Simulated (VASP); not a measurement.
# VASP on V3HgN: levels and jobs varied, part 2 of 5

Aim: see what V3HgN gives as the level of theory, the job and the settings change. The cell is invented: it takes the structure of a Materials Project entry for Mn3HgN (space group 221 there), with some of its atoms replaced by other elements, volume scaled by an estimate. It may not be a known or stable phase. Left out of this account: 1 further run (relaxation: it ended without a result to show).

VASP 6.6.1, plane waves and PAW; the level of theory is named at each step.

So far, pressure (GPa): step 2 (relaxation of the start cell) -0.0663.

## Step 3: Second relaxation

Level of this step: PBE, spin-polarised from a ferromagnetic start; plane waves and PAW (Hg, V_sv, N); invented cell (VASP).

A relaxation keeps the plane waves of the cell it began with, so it is repeated from the new cell, on a basis made for it.

INCAR

```
SYSTEM = V3HgN
PREC = Accurate
ENCUT = 520
EDIFF = 1E-06
NELM = 100
ISMEAR = -1
SIGMA = 0.05
LREAL = .FALSE.
ALGO = Normal
GGA = PE
NBANDS = 37
ISPIN = 2
MAGMOM = 0 2 2 2 0
LMAXMIX = 4
LORBIT = 11
LWAVE = .FALSE.
LCHARG = .FALSE.
KPAR = 2
IBRION = 2
NSW = 60
ISIF = 3
EDIFFG = -0.01
```

POSCAR

```
V3HgN
1.0
    4.0169311694      0.0000000000      0.0000000000
    0.0000000000      4.0169311694      0.0000000000
    0.0000000000      0.0000000000      4.0169311694
Hg V N
1 3 1
Direct
    0.5000000000      0.5000000000      0.5000000000
    0.5000000000      0.0000000000      0.0000000000
    0.0000000000      0.5000000000      0.0000000000
    0.0000000000      0.0000000000      0.5000000000
    0.0000000000      0.0000000000      0.0000000000
```

KPOINTS

```
Automatic mesh
0
Gamma
7 7 7
0 0 0
```

The projector-augmented-wave data sets are Hg, V_sv and N (PBE family, release 64).

On the command line:

```console
$ mpirun -np 2 vasp_std
```

Output:

```text
[... set-up lines as in an earlier step ...]
 entering main loop
       N       E                     dE             d eps       ncg     rms          rms(c)
DAV:   1     0.767690561771E+03    0.76769E+03   -0.32707E+04  2960   0.173E+03
DAV:   2     0.515135530097E+01   -0.76254E+03   -0.74320E+03  2975   0.553E+02
DAV:   3    -0.431541508646E+02   -0.48306E+02   -0.46817E+02  3609   0.143E+02
DAV:   4    -0.445476899455E+02   -0.13935E+01   -0.13780E+01  3528   0.225E+01
DAV:   5    -0.445650483263E+02   -0.17358E-01   -0.17344E-01  3360   0.262E+00    0.376E+01
DAV:   6    -0.376490497791E+02    0.69160E+01   -0.54857E+01  3863   0.479E+01    0.999E+00
DAV:   7    -0.375194148258E+02    0.12963E+00   -0.59592E+00  3300   0.173E+01    0.943E+00
DAV:   8    -0.374803699067E+02    0.39045E-01   -0.56043E-01  3270   0.472E+00    0.374E+00
DAV:   9    -0.374751643848E+02    0.52055E-02   -0.86236E-02  3351   0.178E+00    0.102E+00
DAV:  10    -0.374775825731E+02   -0.24182E-02   -0.15634E-02  3358   0.848E-01    0.598E-01
DAV:  11    -0.374822653868E+02   -0.46828E-02   -0.55620E-03  3677   0.469E-01    0.327E-01
DAV:  12    -0.374852642762E+02   -0.29989E-02   -0.32320E-03  3465   0.281E-01    0.238E-01
DAV:  13    -0.374866204640E+02   -0.13562E-02   -0.17249E-03  3611   0.203E-01    0.114E-01
DAV:  14    -0.374869840454E+02   -0.36358E-03   -0.46805E-04  3394   0.975E-02    0.741E-02
DAV:  15    -0.374870880513E+02   -0.10401E-03   -0.10789E-04  3427   0.520E-02    0.467E-02
DAV:  16    -0.374871562659E+02   -0.68215E-04   -0.16510E-04  3353   0.608E-02    0.119E-02
DAV:  17    -0.374871602427E+02   -0.39768E-05   -0.15830E-05  3068   0.215E-02    0.715E-03
DAV:  18    -0.374871603845E+02   -0.14181E-06   -0.52064E-07  1628   0.575E-03
   1 F= -.37487160E+02 E0= -.37460024E+02  d E =-.374872E+02  mag=     0.0002
 curvature:   0.00 expect dE= 0.000E+00 dE for cont linesearch  0.000E+00
 trial: gam= 0.00000 g(F)=  0.000E+00 g(S)=  0.236E-05 ort = 0.000E+00 (trialstep = 0.100E+01)
 search vector abs. value=  0.236E-05
 reached required accuracy - stopping structural energy minimisation
```

The job ended after 37 s (2 MPI ranks of Intel Xeon 6975P-C (Granite Rapids), shared host; peak memory 0.43 GiB).

Parts of OUTCAR (step 3):

```text
  LATTYP: Found a simple cubic cell.
 ALAT       =     4.0169311694

The static configuration has the point symmetry O_h .

 Found     20 irreducible k-points:

   ENCUT  =  520.0 eV  38.22 Ry    6.18 a.u.   7.47  7.47  7.47*2*pi/ulx,y,z

   NELECT =      56.0000    total number of electrons

 E-fermi :   8.8025

 spin component 1
 k-point     1 :       0.0000    0.0000    0.0000
  band No.  band energies     occupation
    ...
     23       6.9615      1.00000
     24       6.9615      1.00000
     25       6.9615      1.00000
     26       7.7435      1.00000
     27       7.7435      1.00000
     28       9.8612      0.00000
     29       9.8612      0.00000
     30       9.8612      0.00000
     31       9.9234      0.00000
     32       9.9234      0.00000
    ...

 k-point     2 :       0.1429    0.0000    0.0000
  band No.  band energies     occupation
    ...
     23       6.9468      1.00000
     24       7.0224      1.00000
     25       7.0224      1.00000
     26       7.4839      1.00000
     27       7.8487      1.00000
     28       9.5633      0.00000
     29       9.5633      0.00000
     30       9.5995      0.00000
     31       9.8195      0.00000
     32       9.9077      0.00000
    ...

 k-point     3 :       0.2857    0.0000    0.0000
  band No.  band energies     occupation
    ...
     23       6.4411      1.00000
     24       6.9124      1.00000
     25       7.0431      1.00000
     26       7.0431      1.00000
     27       8.1486      1.00000
     28       8.9748      0.03089
     29       9.3141      0.00004
     30       9.3141      0.00004
     31       9.7287      0.00000
     32       9.8504      0.00000
    ...

 k-point     4 :       0.4286    0.0000    0.0000
  band No.  band energies     occupation
    ...
     24       6.8834      1.00000
     25       6.9527      1.00000
     26       6.9527      1.00000
     27       8.5346      0.99531
     28       8.7136      0.85558
     29       9.3889      0.00001
     30       9.3889      0.00001
     31       9.6586      0.00000
     32       9.6643      0.00000
     33      10.0834      0.00000
    ...

  Total       -0.0090344     -0.0090344     -0.0090344      0.0000000     -0.0000000      0.0000000
  in kB       -0.2233204     -0.2233204     -0.2233204      0.0000000     -0.0000000      0.0000000
  external PRESSURE =      -0.2233204 kB  Pullay stress =       0.0000000 kB

  energy-cutoff  :      520.00
  volume of cell :       64.82
      direct lattice vectors                 reciprocal lattice vectors
     4.016931169  0.000000000  0.000000000     0.248946262  0.000000000  0.000000000
     0.000000000  4.016931169  0.000000000     0.000000000  0.248946262  0.000000000
     0.000000000  0.000000000  4.016931169     0.000000000  0.000000000  0.248946262

 POSITION                                       TOTAL-FORCE (eV/Angst)
 -----------------------------------------------------------------------------------
      2.00847      2.00847      2.00847         0.000000      0.000000      0.000000
      2.00847      0.00000      0.00000         0.000000      0.000000      0.000000
      0.00000      2.00847      0.00000         0.000000      0.000000      0.000000
      0.00000      0.00000      2.00847         0.000000      0.000000      0.000000
      0.00000      0.00000      0.00000         0.000000      0.000000      0.000000
 -----------------------------------------------------------------------------------
    total drift:                                0.000000     -0.000000      0.000000

  FREE ENERGIE OF THE ION-ELECTRON SYSTEM (eV)
  ---------------------------------------------------
  free  energy   TOTEN  =       -37.4871603845 eV

  energy  without entropy=      -37.4328872229  energy(sigma->0) =      -37.46002380

 total charge
# of ion       s       p       d       tot
------------------------------------------
    1        0.846   0.720   9.198  10.763
    2        2.239   6.219   3.104  11.562
    3        2.239   6.219   3.104  11.562
    4        2.239   6.219   3.104  11.562
    5        1.255   2.525   0.000   3.779
--------------------------------------------------
tot          8.816  21.901  18.510  49.227

 magnetization (x)
# of ion       s       p       d       tot
------------------------------------------
    1       -0.000  -0.000   0.000   0.000
    2        0.000   0.000   0.000   0.000
    3        0.000   0.000   0.000   0.000
    4        0.000   0.000   0.000   0.000
    5       -0.000  -0.000   0.000  -0.000
--------------------------------------------------
tot          0.000  -0.000   0.001   0.001

[... 5 parts as in an earlier step ...]

[... 10 further parts left out ...]
```

Little changed from the start: no atom moved by 0.005 Å and no cell edge by 0.1 %.

This step gave:

* pressure: -0.02233 GPa
* SCF cycles over all ionic steps: 18

It ends with forces that vanish by symmetry and a pressure of -0.02 GPa. The volume moved by under 0.01 %: the run met its threshold at the first step.

## Step 4: Reference run

A single point writes out density, ELF and potential.

INCAR: that of step 3 with these lines changed.

```diff
@@ -16,7 +16,5 @@
 LWAVE = .FALSE.
-LCHARG = .FALSE.
-KPAR = 2
-IBRION = 2
-NSW = 60
-ISIF = 3
-EDIFFG = -0.01
+LCHARG = .TRUE.
+ISIF = 2
+LELF = .TRUE.
+LVHAR = .TRUE.
```

POSCAR is that of step 3.

KPOINTS is that of step 3.

On the command line:

```console
$ mpirun -np 2 vasp_std
```

Output:

```text
[banner, memory and clock lines left out]
running    2 mpi-ranks, on    1 nodes
 distrk:  each k-point on    2 cores,    1 groups
 distr:  one band on    1 cores,    2 groups

 POSCAR found type information on POSCAR HgV N
 POSCAR found :  3 types and       5 ions
 LDA part: xc-table for (Slater+PW92), standard interpolation
|                                                                             |
|           W    W    AA    RRRRR   N    N  II  N    N   GGGG   !!!           |
|           W    W   A  A   R    R  NN   N  II  NN   N  G    G  !!!           |
|           W    W  A    A  R    R  N N  N  II  N N  N  G       !!!           |
|           W WW W  AAAAAA  RRRRR   N  N N  II  N  N N  G  GGG   !            |
|           WW  WW  A    A  R   R   N   NN  II  N   NN  G    G                |
|           W    W  A    A  R    R  N    N  II  N    N   GGGG   !!!           |
|                                                                             |
|     The number of bands has been changed from the values supplied in        |
|     The orbitals not found in the WAVECAR file will be initialized with     |
|     random numbers, which is usually adequate. For correlated               |
|     calculations, however, you should redo the groundstate calculation.     |
|     I found NBANDS = 37. Now, NBANDS = 38.                                  |
|                                                                             |

 POSCAR, INCAR and KPOINTS ok, starting setup
 FFT: planning ... GRIDC
 FFT: planning ... GRID_SOFT
 FFT: planning ... GRID
 WAVECAR not read
 entering main loop
       N       E                     dE             d eps       ncg     rms          rms(c)
DAV:   1     0.764364741461E+03    0.76436E+03   -0.32530E+04  3048   0.168E+03
DAV:   2     0.277391733526E+01   -0.76159E+03   -0.73877E+03  3100   0.538E+02
DAV:   3    -0.433288462315E+02   -0.46103E+02   -0.44726E+02  3658   0.139E+02
DAV:   4    -0.445501661517E+02   -0.12213E+01   -0.12121E+01  3476   0.212E+01
DAV:   5    -0.445651305743E+02   -0.14964E-01   -0.14955E-01  3466   0.246E+00    0.376E+01
DAV:   6    -0.376385066373E+02    0.69266E+01   -0.47934E+01  3932   0.467E+01    0.936E+00
DAV:   7    -0.375298361877E+02    0.10867E+00   -0.57806E+00  3392   0.176E+01    0.992E+00
DAV:   8    -0.374835511567E+02    0.46285E-01   -0.52381E-01  3396   0.458E+00    0.417E+00
DAV:   9    -0.374757043147E+02    0.78468E-02   -0.99235E-02  3482   0.197E+00    0.100E+00
DAV:  10    -0.374778322914E+02   -0.21280E-02   -0.16053E-02  3348   0.902E-01    0.586E-01
DAV:  11    -0.374823964006E+02   -0.45641E-02   -0.50049E-03  3620   0.448E-01    0.332E-01
DAV:  12    -0.374853360723E+02   -0.29397E-02   -0.30697E-03  3542   0.281E-01    0.236E-01
DAV:  13    -0.374866660114E+02   -0.13299E-02   -0.15635E-03  3758   0.197E-01    0.109E-01
DAV:  14    -0.374870007877E+02   -0.33478E-03   -0.40462E-04  3504   0.945E-02    0.711E-02
DAV:  15    -0.374870803274E+02   -0.79540E-04   -0.79622E-05  3586   0.483E-02    0.506E-02
DAV:  16    -0.374871560841E+02   -0.75757E-04   -0.16553E-04  3462   0.639E-02    0.147E-02
DAV:  17    -0.374871601467E+02   -0.40626E-05   -0.16982E-05  3148   0.221E-02    0.875E-03
DAV:  18    -0.374871604092E+02   -0.26250E-06   -0.51122E-07  1812   0.554E-03
   1 F= -.37487160E+02 E0= -.37460024E+02  d E =-.542730E-01  mag=     0.0003
```

Elapsed: 41 s, on 2 MPI ranks; peak memory 0.33 GiB.

From OUTCAR (step 4):

```text
The static configuration has the point symmetry O_h .

 Found     20 irreducible k-points:

   k-points           NKPTS =     20   k-points in BZ     NKDIM =     20   number of bands    NBANDS=     38

   NELECT =      56.0000    total number of electrons

 E-fermi :   8.8025

 spin component 1
 k-point     1 :       0.0000    0.0000    0.0000
  band No.  band energies     occupation
    ...
     23       6.9614      1.00000
     24       6.9614      1.00000
     25       6.9614      1.00000
     26       7.7434      1.00000
     27       7.7434      1.00000
     28       9.8611      0.00000
     29       9.8611      0.00000
     30       9.8611      0.00000
     31       9.9234      0.00000
     32       9.9234      0.00000
    ...

 k-point     2 :       0.1429    0.0000    0.0000
  band No.  band energies     occupation
    ...
     23       6.9468      1.00000
     24       7.0224      1.00000
     25       7.0224      1.00000
     26       7.4838      1.00000
     27       7.8486      1.00000
     28       9.5632      0.00000
     29       9.5632      0.00000
     30       9.5994      0.00000
     31       9.8195      0.00000
     32       9.9076      0.00000
    ...

 k-point     3 :       0.2857    0.0000    0.0000
  band No.  band energies     occupation
    ...
     23       6.4410      1.00000
     24       6.9124      1.00000
     25       7.0430      1.00000
     26       7.0430      1.00000
     27       8.1486      1.00000
     28       8.9748      0.03091
     29       9.3141      0.00004
     30       9.3141      0.00004
     31       9.7287      0.00000
     32       9.8504      0.00000
    ...

 k-point     4 :       0.4286    0.0000    0.0000
  band No.  band energies     occupation
    ...
     24       6.8833      1.00000
     25       6.9526      1.00000
     26       6.9526      1.00000
     27       8.5346      0.99531
     28       8.7135      0.85567
     29       9.3888      0.00001
     30       9.3888      0.00001
     31       9.6585      0.00000
     32       9.6642      0.00000
     33      10.0833      0.00000
    ...

  Total       -0.0077913     -0.0077913     -0.0077913     -0.0000000     -0.0000000      0.0000000
  in kB       -0.1925920     -0.1925920     -0.1925920     -0.0000000     -0.0000000      0.0000000
  external PRESSURE =      -0.1925920 kB  Pullay stress =       0.0000000 kB

  FREE ENERGIE OF THE ION-ELECTRON SYSTEM (eV)
  ---------------------------------------------------
  free  energy   TOTEN  =       -37.4871604092 eV

  energy  without entropy=      -37.4328874523  energy(sigma->0) =      -37.46002393

 magnetization (x)
# of ion       s       p       d       tot
------------------------------------------
    1       -0.000  -0.000   0.000  -0.000
    2        0.000   0.000   0.000   0.001
    3        0.000   0.000   0.000   0.001
    4        0.000   0.000   0.000   0.001
    5       -0.000  -0.000   0.000  -0.000
--------------------------------------------------
tot          0.000  -0.000   0.002   0.001

[... 10 parts as in an earlier step ...]

[... 8 further parts left out ...]
```

With spin, VASP writes an ELF for each channel.

Numbers from this step:

```
SCF cycles : 18
bands      : 38
pressure   : -0.01926 GPa
```

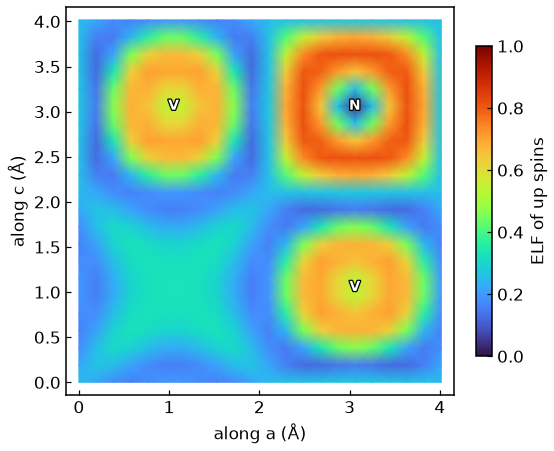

ELF of up spins in the ac plane at fractional y = 0.000, with atoms of V and N within 0.2 Å of it. It is the smooth field of the valence electrons, not physical close to the nuclei. The map starts off the cell's origin, so that atoms lie inside it.

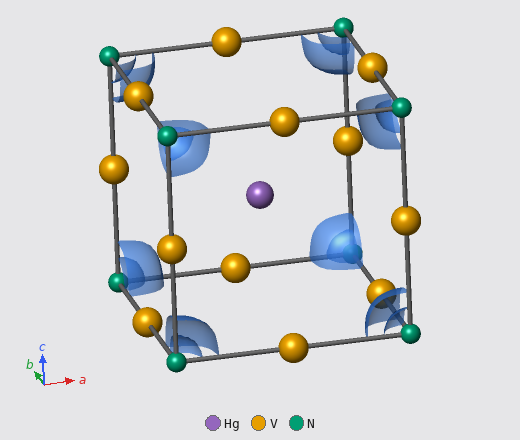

Surface of ELF of up spins = 0.73.

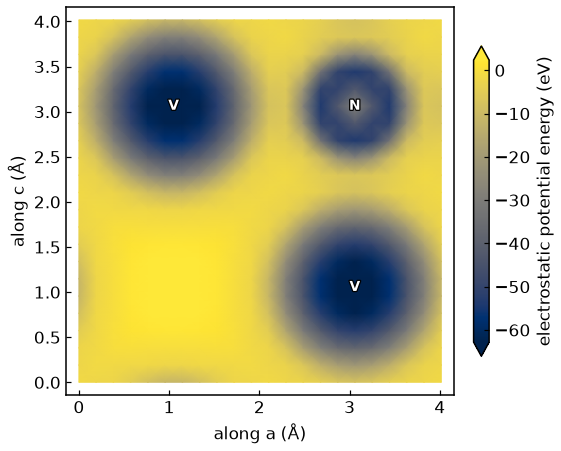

Electrostatic potential energy in the ac plane at fractional y = 0.000, with atoms of V and N within 0.2 Å of it. With pseudopotentials it is smooth inside the atoms' cores, unlike the true potential. The map starts off the cell's origin, so that atoms lie inside it.

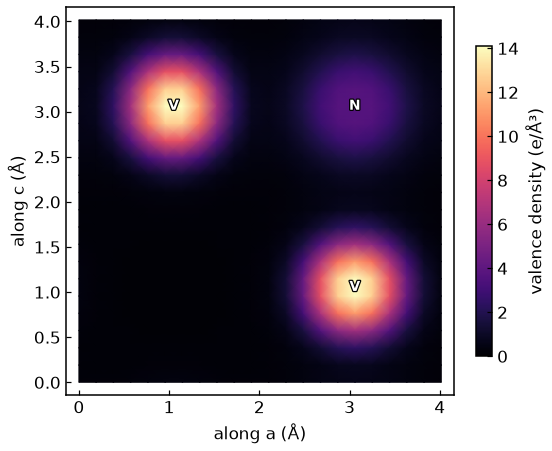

Valence density in the ac plane at fractional y = 0.000, with atoms of V and N within 0.2 Å of it. It is the smooth field of the valence electrons, not physical close to the nuclei. The map starts off the cell's origin, so that atoms lie inside it.

In this run the pressure is -0.02 GPa, small enough to go on.

[end of part 2 of 5]

[Lines on the potential files, build, host, timing and source positions are cut from VASP's logs without a mark.]

[Logs are printed without paths, hosts, clocks, repeated set-up lines and the standing remarks that a program may print on its own settings, such as how far it seeks lower states.]

[Hosts, paths, dates, database ids (printed as entryN), source tags and the programs' standing remarks are cut or masked in the printed files.]

[A measured line is paired with the nearest computed mode of its activity, which favours agreement.]

[In band tables of VASP the shares of atoms and orbitals are scaled to a sum of 1 inside the atoms' spheres.]
